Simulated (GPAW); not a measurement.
# Near-edge structure at the N K edge of Ca2NF (R-3m)

What does one-electron theory with a core hole give for the N K edge of Ca2NF (R-3m)?

Main program and level: GPAW 26.7.0; X-ray absorption from dipole matrix elements to empty bands, plane-wave PAW LDA.

**1. Starting point**

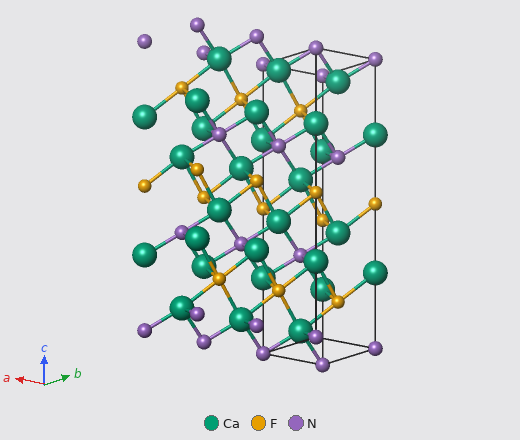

The starting structure, seen from a free direction (calcium teal, fluorine orange, nitrogen purple). 3×1×1 cells are drawn. This picture shows the conventional cell, with its axes. Bonds to atoms that aren't drawn are left out. Some periodic images of atoms are drawn too.

As a file:

```cif
data_structure
_symmetry_space_group_name_H-M 'R-3m:H'
_symmetry_Int_Tables_number 166
_cell_length_a 3.5435
_cell_length_b 3.5435
_cell_length_c 17.4646
_cell_angle_alpha 90.000
_cell_angle_beta 90.000
_cell_angle_gamma 120.000
_cell_volume 189.91
loop_
_atom_site_label
_atom_site_type_symbol
_atom_site_symmetry_multiplicity
_atom_site_Wyckoff_symbol
_atom_site_fract_x
_atom_site_fract_y
_atom_site_fract_z
_atom_site_occupancy
Ca1 Ca 6 c 0.00000 0.00000 0.73860 1
F1 F 3 b 0.66667 0.33333 0.83333 1
N1 N 3 a 0.00000 0.00000 0.00000 1
```

**2. The field without a hole**

The ground state comes first: it tells whether the system has a gap, which decides how the excited electron is treated.

The input, scf.py:

```python
import numpy as np
from ase import Atoms
from ase.parallel import parprint, paropen
from gpaw import GPAW, PW, FermiDirac, Mixer, MixerDif, setup_paths
from gpaw.test import gen
setup_paths.insert(0, '.')
gen('N', name='nch1s', xcname='LDA', corehole=(1, 0, 0), write_xml=True)
from gpaw.mpi import world
world.barrier()

atoms = Atoms('Ca2FN',
    cell=[[1.77174161, 1.0229155, 5.82152056],
     [-1.77174161, 1.0229155, 5.82152056],
     [0, -2.04583099, 5.82152056]],
    scaled_positions=[[0.738598, 0.738598, 0.738598],
     [0.261402, 0.261402, 0.261402],
     [0.5, 0.5, 0.5],
     [0, 0, 0]],
    pbc=True)
atoms.calc = calc = GPAW(legacy_gpaw=True, mode=PW(500), xc='LDA', setups={3: 'nch1s'},
    kpts={'size': (8, 8, 8), 'gamma': True}, occupations=FermiDirac(0.05),
    charge=0, mixer=Mixer(0.1, 5, 50), maxiter=150,
    convergence={'density': 0.0001}, txt='scf.txt')
energy = atoms.get_potential_energy() + calc.get_reference_energy()
ef = calc.get_fermi_level()
out = dict(energy=energy, fermi=ef, forces=atoms.get_forces().tolist())
parprint(f'all-electron energy {energy:.4f} eV, Fermi level {ef:.4f} eV')
ev = np.array([[calc.get_eigenvalues(k, s) for k in range(len(calc.get_ibz_k_points()))] for s in range(calc.get_number_of_spins())])
out['homo'], out['lumo'], out['counts'] = ev[ev < ef].max(), ev[ev > ef].min(), sorted(set((ev < ef).sum((0, 2)).tolist()))
out['filled'] = (ev[:, 0] < ef).sum(1).tolist()
import json
with paropen('out.json', 'w') as f:
    json.dump(out, f)
```

Run with:

```console
$ OMP_NUM_THREADS=1 mpirun -n 4 gpaw python scf.py
```

Numbers of over 12 decimals in the logs are rounded to 6 here.

Log:

```text
Input parameters:
  convergence: {density: 0.0001}
  kpts: {gamma: True,
         size: (8, 8, 8)}
  maxiter: 150
  mixer: {backend: pulay,
          beta: 0.1,
          method: separate,
          nmaxold: 5,
          weight: 50}
  mode: {ecut: 500.0,
         name: pw}
  occupations: {fixmagmom: False,
                name: fermi-dirac,
                width: 0.05}
  setups: {3: nch1s}

Initialize ...

[... PAW data sets ...]

Reference energy: -41102.658944  # eV

Spin-paired calculation

[... convergence settings ...]
Symmetries present (total): 4
  [... symmetry matrices ...]

512 k-points: 8 x 8 x 8 Monkhorst-Pack grid + [1/16,1/16,1/16]
150 k-points in the irreducible part of the Brillouin zone
       k-points in crystal coordinates                weights
   0:     0.00000000    0.00000000    0.00000000          1/512
   1:     0.00000000    0.00000000    0.12500000          2/512
   2:     0.00000000    0.00000000    0.25000000          2/512
   3:     0.00000000    0.00000000    0.37500000          2/512
   4:     0.00000000    0.00000000    0.50000000          1/512
   5:     0.12500000   -0.12500000    0.00000000          2/512
   6:     0.12500000   -0.12500000    0.12500000          4/512
   7:     0.12500000   -0.12500000    0.25000000          4/512
   8:     0.12500000   -0.12500000    0.37500000          4/512
   9:     0.12500000   -0.12500000    0.50000000          2/512
          ...
 149:     0.50000000    0.50000000    0.50000000          1/512

Wave functions: Plane wave expansion
  Cutoff energy: 500.000 eV
  Number of coefficients (min, max): 1586, 1630
  Pulay-stress correction: 0.000000 eV/Ang^3 (de/decut=0.000000)
  Using FFTW library
  Wavefunction extrapolation:
    Improved wavefunction reuse through dual PAW basis

Occupation numbers: Fermi-Dirac:
  width: 0.0500  # eV

Eigensolver
   Davidson(niter=2)

Densities:
  Coarse grid: 32*32*32 grid
  Fine grid: 64*64*64 grid
  Total Charge: 0.000000

Density mixing:
  Method: separate
  Backend: pulay
  Linear mixing parameter: 0.1
  old densities: 5
  Width of damping distribution: 1.1
  Damping of long wavelength oscillations: 50

[... Hamiltonian set-up ...]
Number of atoms: 4
Number of atomic orbitals: 18
Number of bands in calculation: 18
Number of valence electrons: 32
Bands to converge: occupied

... initialized

Initializing position-dependent things.

Density initialized from atomic densities
Creating initial wave functions:
  18 bands from LCAO basis set

       Ca

       F

       Ca

       N

Atomic positions and initial magnetic moments

Positions:
   0 Ca     0.000000    0.000000   12.899290    ( 0.0000,  0.0000,  0.0000)
   1 Ca    -0.000000    0.000000    4.565271    ( 0.0000,  0.0000,  0.0000)
   2 F      0.000000    0.000000    8.732281    ( 0.0000,  0.0000,  0.0000)
   3 N      0.000000    0.000000    0.000000    ( 0.0000,  0.0000,  0.0000)

Unit cell:
           periodic     x           y           z      points  spacing
  1. axis:    yes    1.771742    1.022916    5.821521    32     0.0945
  2. axis:    yes   -1.771742    1.022916    5.821521    32     0.0945
  3. axis:    yes    0.000000   -2.045831    5.821521    32     0.0945

  Lengths:   6.170537   6.170537   6.170537
  Angles:   33.372332  33.372332  33.372332

Effective grid spacing dv^(1/3) = 0.1245

iter:   1   -27.243790
iter:   2   -25.322019   -0.32  -0.97
iter:   3   -24.156683   -0.21  -1.11
iter:   4   -24.094143   -1.51  -1.36
iter:   5   -24.061020   -2.12  -1.52
iter:   6   -24.092515   -1.34  -1.94
iter:   7   -24.053019   -2.73  -2.01
iter:   8   -24.036566   -2.21  -2.16
iter:   9   -24.044180   -2.69  -2.69
iter:  10   -24.036664c  -2.85  -2.44
iter:  11   -24.037026c  -2.98  -2.89
iter:  12   -24.036653c  -3.98  -3.12
iter:  13   -24.036618c  -5.01  -3.36
iter:  14   -24.036641c  -4.90  -3.52
iter:  15   -24.036615c  -5.20  -3.50
iter:  16   -24.036645c  -5.24  -3.67
iter:  17   -24.036617c  -5.03  -3.60
iter:  18   -24.036617c  -6.16  -4.36c
iter:  19   -24.036617c  -7.14  -4.46c
iter:  20   -24.036617c  -7.76c -4.68c

Converged after 20 iterations.

Dipole moment: (0.000000, 0.000000, 0.000000) |e|*Ang

Energy contributions relative to reference atoms: (reference = -41102.658944)

Kinetic:        +12.012468
Potential:       -6.005679
External:        +0.000000
XC:             -28.850910
Entropy (-ST):   -0.000000
Local:           -1.192496
SIC:             +0.000000
--------------------------
Free energy:    -24.036617
Extrapolated:   -24.036617

Showing only first 2 kpts
 Kpt  Band  Eigenvalues  Occupancy
  0    14      4.90262    2.00000
  0    15      4.90262    2.00000
  0    16      6.61438    0.00000
  0    17      9.77029    0.00000

  1    14      4.52302    2.00000
  1    15      4.90178    2.00000
  1    16      7.11799    0.00000
  1    17      9.17810    0.00000

Fermi level: 5.87822

Gap: 1.712 eV
Transition (v -> c):
  (s=0, k=0, n=15, [0.00, 0.00, 0.00]) -> (s=0, k=0, n=16, [0.00, 0.00, 0.00])
No difference between direct/indirect transitions

Forces in eV/Ang:
  0 Ca    0.00000    0.00000   -0.04305
  1 Ca    0.00000   -0.00000    0.04305
  2 F     0.00000    0.00000    0.00000
  3 N     0.00000    0.00000    0.00000
Scalar-relativistic atomic LDA calculation for N (Nitrogen, Z=7)
Core hole in 1s state (1s occupation: 2.0)
300 radial gridpoints.
|------------------------------------------------|
|------------------------------------------------|
[... the atom generator's iteration count ...]

Energy contributions:
-------------------------
Kinetic:      +53.816217
XC:            -6.142385
Potential:   -101.727472
-------------------------
Total:        -54.053639

state      eigenvalue         ekin         rmax
-----------------------------------------------
1s^2.0 :   -14.019608    21.782698        0.149
2s^2.0 :    -0.676924     2.368146        1.016
2p^3.0 :    -0.265967     1.838177        0.965
-----------------------------------------------
(units: Bohr and Hartree)

Generating PAW setup
Kinetic energy of the core from tauc = 43.592016
Cutoffs:
rc(s)=1.140
rc(p)=1.000
rc(d)=1.090
rc(vbar)=1.120
rc(comp)=1.090
rc(nct)=1.140

Kinetic energy of the core states: 43.565395
Charge: 0.0
Core electrons: 2.0
Valence electrons: 5.0
Pseudo-core charge: 0.013034
Shape function alpha=8.417
Pseudo-electron charge 5.012684
state    eigenvalue         norm
--------------------------------
2s(2) :    -0.676924     1.071713
*s    :     0.323076
2p(3) :    -0.265967     0.952074
*p    :     0.734033
*d    :     0.000000
--------------------------------

Diagonalizing with gridspacing h=0.050

state   all-electron     PAW
-------------------------------
2s:      -0.676924    -0.677975
2p:      -0.265967    -0.268121
*d:                    0.048644
*f:                    0.076426
-------------------------------
all-electron energy -41126.6956 eV, Fermi level 5.8782 eV
```

The job ended after 35 s (4 MPI ranks of Arm Neoverse V2, shared host; peak memory 0.23 GiB).

The mesh shows a gap of 1.71 eV, so the hole is first treated in a charged cell, without the excited electron.

**3. Spectrum without a core hole, N atom 4**

Without a hole the spectrum is the empty density of states of the right symmetry on the absorber, weighted by matrix elements. It needs only the small cell and serves as the baseline. The data set with a hole of occupation 0 only carries the core orbital.

The absorber has 6 Ca at 2.40 Å (octahedral, site symmetry -3m).

The input, xas.py:

```python
import numpy as np
from ase import Atoms
from ase.parallel import parprint, paropen
from gpaw import GPAW, PW, FermiDirac, Mixer, MixerDif, setup_paths
from gpaw.test import gen
setup_paths.insert(0, '.')
gen('N', name='nch1s', xcname='LDA', corehole=(1, 0, 0), write_xml=True)
from gpaw.mpi import world
world.barrier()

atoms = Atoms('Ca2FN',
    cell=[[1.77174161, 1.0229155, 5.82152056],
     [-1.77174161, 1.0229155, 5.82152056],
     [0, -2.04583099, 5.82152056]],
    scaled_positions=[[0.738598, 0.738598, 0.738598],
     [0.261402, 0.261402, 0.261402],
     [0.5, 0.5, 0.5],
     [0, 0, 0]],
    pbc=True)
atoms.calc = calc = GPAW(legacy_gpaw=True, mode=PW(500), xc='LDA', setups={3: 'nch1s'},
    kpts={'size': (8, 8, 8), 'gamma': True}, occupations=FermiDirac(0.02),
    charge=0, mixer=Mixer(0.1, 5, 50), maxiter=150,
    convergence={'density': 0.0001}, txt='scf.txt')
energy = atoms.get_potential_energy() + calc.get_reference_energy()
ef = calc.get_fermi_level()
out = dict(energy=energy, fermi=ef, forces=atoms.get_forces().tolist())
parprint(f'all-electron energy {energy:.4f} eV, Fermi level {ef:.4f} eV')
ev = np.array([[calc.get_eigenvalues(k, s) for k in range(len(calc.get_ibz_k_points()))] for s in range(calc.get_number_of_spins())])
out['homo'], out['lumo'], out['counts'] = ev[ev < ef].max(), ev[ev > ef].min(), sorted(set((ev < ef).sum((0, 2)).tolist()))
out['filled'] = (ev[:, 0] < ef).sum(1).tolist()

from ase.units import Ha
from gpaw.xas import dipole_matrix_elements
nb = int(calc.get_number_of_electrons() / 2) + 41
top, nb = nb, nb + 8 + nb // 12
nscf = calc.fixed_density(kpts={'size': (7, 7, 7), 'gamma': True}, nbands=nb,
    convergence={'bands': top, 'eigenstates': 1e-5}, maxiter=60, txt='nscf.txt')
cell = atoms.cell.array
ops = [cell.T @ U.T @ np.linalg.inv(cell.T) for U in nscf.wfs.kd.symmetry.op_scc]
filled = [16]  # bands filled in the ground state, by spin
E = np.arange(-25, 34, 0.1)
fwhm = np.interp(E, [4, 25], [0.9, 3.5])
Y, X, zero, highest = 0, 0, 1e9, 1e9
for spin in range(nscf.get_number_of_spins()):
    wfs = nscf.wfs
    A = dipole_matrix_elements(wfs.setups[3])
    eps = np.zeros((wfs.kd.nibzkpts, nb))
    d = np.zeros((3, A.shape[1], wfs.kd.nibzkpts, nb), complex)
    for kpt in wfs.kpt_u:
        if kpt.s == spin and 3 in kpt.P_ani:
            eps[kpt.k] = kpt.eps_n * Ha
            d[:, :, kpt.k] = (kpt.weight * wfs.nspins / 2) ** 0.5 * np.inner(A, kpt.P_ani[3])
    world.sum(eps)
    world.sum(d)
    T = np.einsum('amkn,bmkn->abkn', d, d.conj()).real
    T = sum(np.einsum('ai,ijkn,bj->abkn', R, T, R) for R in ops) / len(ops)
    empty = np.ones_like(eps, bool) & (np.arange(nb) >= filled[spin])
    zero, highest = min(zero, eps[empty].min()), min(highest, eps[:, top - 1].min())
    lines = [(eps, T, empty)] if spin == 0 else lines + [(eps, T, empty)]
for eps, T, empty in lines:
    f = np.einsum('aakn->akn', T).reshape(3, -1)
    x = eps.ravel() - zero
    w = np.interp(x, E, fwhm) / 2.35482
    g = np.exp(-0.5 * ((E[:, None] - x) / w) ** 2) / (w * (2 * np.pi) ** 0.5)
    Y = Y + (f * empty.ravel()) @ g.T
    X = X + (f * ~empty.ravel()) @ g.T
out.update(E=E.round(2).tolist(), xas=Y.tolist(), xes=X.tolist(), zero=zero, valid=highest - zero, nk=len(eps), nb=nb)
for i in range(0, len(E), 10):
    parprint(f'{E[i]:7.2f}', *(f'{v:10.3e}' for v in Y[:, i]))
import json
with paropen('out.json', 'w') as f:
    json.dump(out, f)
```

Run with:

```console
$ OMP_NUM_THREADS=1 mpirun -n 4 gpaw python xas.py
```

Log:

```text
Input parameters:
  convergence: {density: 0.0001}
  kpts: {gamma: True,
         size: (8, 8, 8)}
  maxiter: 150
  mixer: {backend: pulay,
          beta: 0.1,
          method: separate,
          nmaxold: 5,
          weight: 50}
  mode: {ecut: 500.0,
         name: pw}
  occupations: {fixmagmom: False,
                name: fermi-dirac,
                width: 0.02}
  setups: {3: nch1s}

Initialize ...

[...]
*p    :     0.734033
*d    :     0.000000
--------------------------------

Diagonalizing with gridspacing h=0.050

state   all-electron     PAW
-------------------------------
2s:      -0.676924    -0.677975
2p:      -0.265967    -0.268121
*d:                    0.048644
*f:                    0.076426
-------------------------------
all-electron energy -41126.6956 eV, Fermi level 5.8046 eV
[...]
32.00  1.524e-04  1.524e-04  1.141e-04
  33.00  1.547e-04  1.547e-04  1.019e-04
[key lines of the parts left out:]
Converged after 20 iterations.
Dipole moment: (0.000000, 0.000000, 0.000000) |e|*Ang
Free energy:    -24.036617
Fermi level: 5.80459
```

Elapsed: 72 s, on 4 MPI ranks; peak memory 0.37 GiB; 4.8 min of CPU time.

The N K spectrum, N atom 4, no core hole (energy from the lowest empty level; intensity scaled to a mean of 1 over the first 20 eV; polarised curves are means over the symmetry-equivalent atoms):

| E (eV) | isotropic | ε ⊥ c | ε ∥ c |
| --- | --- | --- | --- |
| -2.0 | 0.00 | 0.00 | 0.00 |
| -0.5 | 0.00 | 0.00 | 0.00 |
| 1.0 | 0.22 | 0.21 | 0.22 |
| 2.5 | 0.83 | 0.61 | 1.29 |
| 4.0 | 1.76 | 1.59 | 2.09 |
| 5.5 | 1.68 | 1.54 | 1.97 |
| 7.0 | 2.32 | 2.56 | 1.83 |
| 8.5 | 0.88 | 0.67 | 1.30 |
| 10.0 | 1.23 | 1.20 | 1.29 |
| 11.5 | 0.97 | 1.20 | 0.52 |
| 13.0 | 1.03 | 1.24 | 0.61 |
| 14.5 | 0.82 | 0.77 | 0.91 |
| 16.0 | 0.55 | 0.47 | 0.70 |
| 17.5 | 0.42 | 0.39 | 0.47 |
| 19.0 | 0.48 | 0.50 | 0.43 |
| 20.5 | 0.73 | 0.69 | 0.82 |
| 22.0 | 1.10 | 0.91 | 1.49 |
| 23.5 | 1.25 | 1.17 | 1.41 |
| 25.0 | 1.01 | 1.09 | 0.84 |
| 26.5 | 0.64 | 0.71 | 0.51 |
| 28.0 | 0.57 | 0.59 | 0.53 |
| 29.5 | 0.71 | 0.71 | 0.72 |

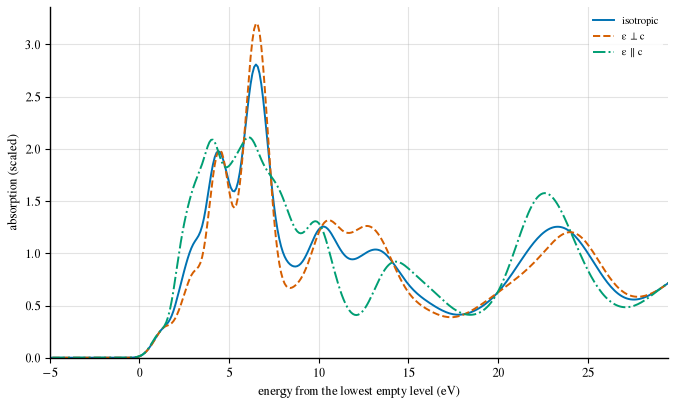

The N K edge, N atom 4, no core hole: main maxima at 4.4, 6.5 and 10.3 eV.

Main maxima below 24 eV (height): 4.4 eV (1.98), 6.5 eV (2.81), 10.3 eV (1.26), 13.2 eV (1.04) and 23.3 eV (1.25). A K edge sees empty p states on the absorber.

The same matrix elements for filled bands give the N K emission of N atom 4 (ground-state approximation; energy from the lowest empty level, largest value 1):

| E (eV) | emission |
| --- | --- |
| -24.0 | 0.00 |
| -22.5 | 0.00 |
| -21.0 | 0.00 |
| -19.5 | 0.00 |
| -18.0 | 0.00 |
| -16.5 | 0.00 |
| -15.0 | 0.00 |
| -13.5 | 0.00 |
| -12.0 | 0.00 |
| -10.5 | 0.00 |
| -9.0 | 0.00 |
| -7.5 | 0.00 |
| -6.0 | 0.00 |
| -4.5 | 0.00 |
| -3.0 | 0.42 |
| -1.5 | 0.51 |
| 0.0 | 0.00 |
| 1.5 | 0.00 |
| 3.0 | 0.00 |

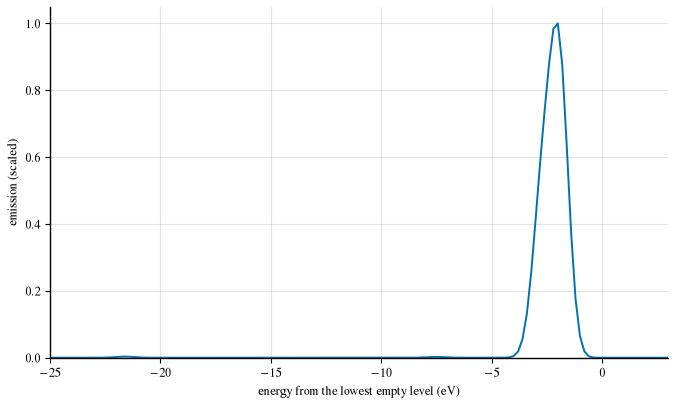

X-ray emission from the filled bands.

Emission maxima: -2.0 eV (1.00).

**4. Reference energy of the supercell**

The photon energy needs a difference of total energies, so the cell and mesh of the coming hole run are first run without a hole.

scf.py: that of step 2 with these lines changed.

```diff
@@ -10,13 +10,25 @@
 
-atoms = Atoms('Ca2FN',
-    cell=[[1.77174161, 1.0229155, 5.82152056],
-     [-1.77174161, 1.0229155, 5.82152056],
-     [0, -2.04583099, 5.82152056]],
-    scaled_positions=[[0.738598, 0.738598, 0.738598],
-     [0.261402, 0.261402, 0.261402],
+atoms = Atoms('Ca8F4N4',
+    cell=[[-7.08696644, 0, 0],
+     [3.54348322, -6.13749297, 0],
+     [3.54348322, -2.04583099, 5.82152056]],
+    scaled_positions=[[0.738598, 0.261402, 0.215794],
+     [0.238598, 0.761402, 0.215794],
+     [0.238598, 0.261402, 0.215794],
+     [0.738598, 0.761402, 0.215794],
+     [0.261402, 0.738598, 0.784206],
+     [0.761402, 0.238598, 0.784206],
+     [0.761402, 0.738598, 0.784206],
+     [0.261402, 0.238598, 0.784206],
      [0.5, 0.5, 0.5],
-     [0, 0, 0]],
+     [0, 0, 0.5],
+     [0, 0.5, 0.5],
+     [0.5, 0, 0.5],
+     [0, 0, 0],
+     [0.5, 0.5, 0],
+     [0.5, 0, 0],
+     [0, 0.5, 0]],
     pbc=True)
-atoms.calc = calc = GPAW(legacy_gpaw=True, mode=PW(500), xc='LDA', setups={3: 'nch1s'},
-    kpts={'size': (8, 8, 8), 'gamma': True}, occupations=FermiDirac(0.05),
+atoms.calc = calc = GPAW(legacy_gpaw=True, mode=PW(500), xc='LDA', setups={12: 'nch1s'},
+    kpts={'size': (3, 3, 3), 'gamma': True}, occupations=FermiDirac(0.02),
     charge=0, mixer=Mixer(0.1, 5, 50), maxiter=150,
```

Run with:

```console
$ OMP_NUM_THREADS=1 mpirun -n 4 gpaw python scf.py
```

Log:

```text
Input parameters:
  convergence: {density: 0.0001}
  kpts: {gamma: True,
         size: (3, 3, 3)}
  maxiter: 150
  mixer: {backend: pulay,
          beta: 0.1,
          method: separate,
          nmaxold: 5,
          weight: 50}
  mode: {ecut: 500.0,
         name: pw}
  occupations: {fixmagmom: False,
                name: fermi-dirac,
                width: 0.02}
  setups: {12: nch1s}

Initialize ...

[...]
2s(2) :    -0.676924     1.071713
*s    :     0.323076
2p(3) :    -0.265967     0.952074
*p    :     0.734033
*d    :     0.000000
--------------------------------

Diagonalizing with gridspacing h=0.050

state   all-electron     PAW
-------------------------------
2s:      -0.676924    -0.677975
2p:      -0.265967    -0.268121
*d:                    0.048644
*f:                    0.076426
-------------------------------
all-electron energy -164506.7746 eV, Fermi level 5.8843 eV
[key lines of the parts left out:]
Converged after 20 iterations.
Dipole moment: (-0.000000, 0.000000, 0.000000) |e|*Ang
Free energy:    -96.138859
Fermi level: 5.88434
```

The job ended after 45 s (4 MPI ranks; peak memory 0.28 GiB; 3 min of CPU time).

Reference energy: -164506.775 eV with the cores included.

(Continued in part 2 of 3.)

[Banner, clock and machine lines of the logs are left out without a mark of their own.]

[Logs are printed without paths, hosts, clocks, repeated set-up lines and the standing remarks that a program may print on its own settings, such as how far it seeks lower states.]

[Hosts, paths, dates, database ids (printed as entryN), source tags and the programs' standing remarks are cut or masked in the printed files.]

[Lists of maxima count a maximum above −3 eV only where it reaches 4 % of the highest in the window and stands out from its surroundings by 2 % of it (1.5 % where it reaches 55 %); shoulders and weaker maxima are passed over, and of the rest the first, up to two pre-edge ones and the few strongest are named.]
